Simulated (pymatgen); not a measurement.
# RbCuF₃: X-ray and neutron lines compared

RbCuF₃, cubic, space group Pm3̄m (No. 221); a = 4.070 Å (computed by DFT). Both patterns were computed from this one structure by kinematic theory, for Cu Kα radiation (1.5418 Å) and neutrons of 1.225 Å (nuclear scattering alone). The axis d doesn’t depend on the wavelength, so lines of the same planes stand at the same place.

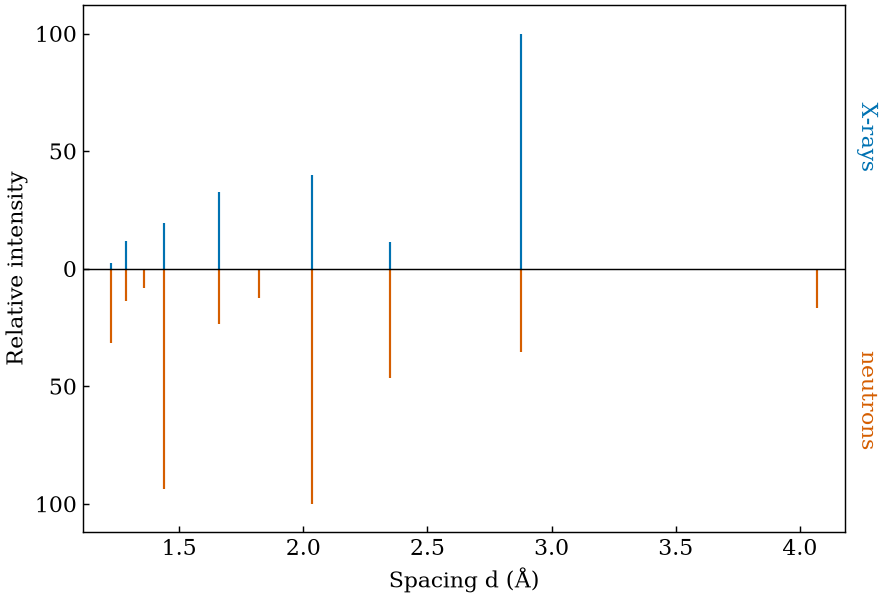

In the range that both cover, (110) (d = 2.878 Å) is the strongest line with X-rays and (200) (d = 2.035 Å) with neutrons. (220) goes from 20 % with X-rays to 94 % with neutrons. (110) goes from 100 % with X-rays to 35 % with neutrons. X-rays scatter from electrons, so Rb with 37 of them outweighs F with 9, and the atoms' scattering falls off towards small d. Neutrons scatter from nuclei, without such a fall-off, and with scattering lengths that have nothing to do with the number of electrons: 7.1 fm for Rb, 7.7 fm for Cu and 5.7 fm for F. The X-ray pattern was computed with B factors of 1.2 to 1.6 Å², the neutron pattern with B factors of 0.7 to 1.2 Å². Both patterns are scaled to their strongest line in the range shown; lines under about 0.5 % are missing. The run says nothing on whether this crystal structure is the stable one.

Wall times of the underlying runs (pymatgen, RbCuF3), all on 1 thread of Arm Neoverse V1, shared host:

| run | wall time |
| --- | --- |
| X-ray powder pattern | 1.6 s |
| neutron powder pattern | 1.6 s |
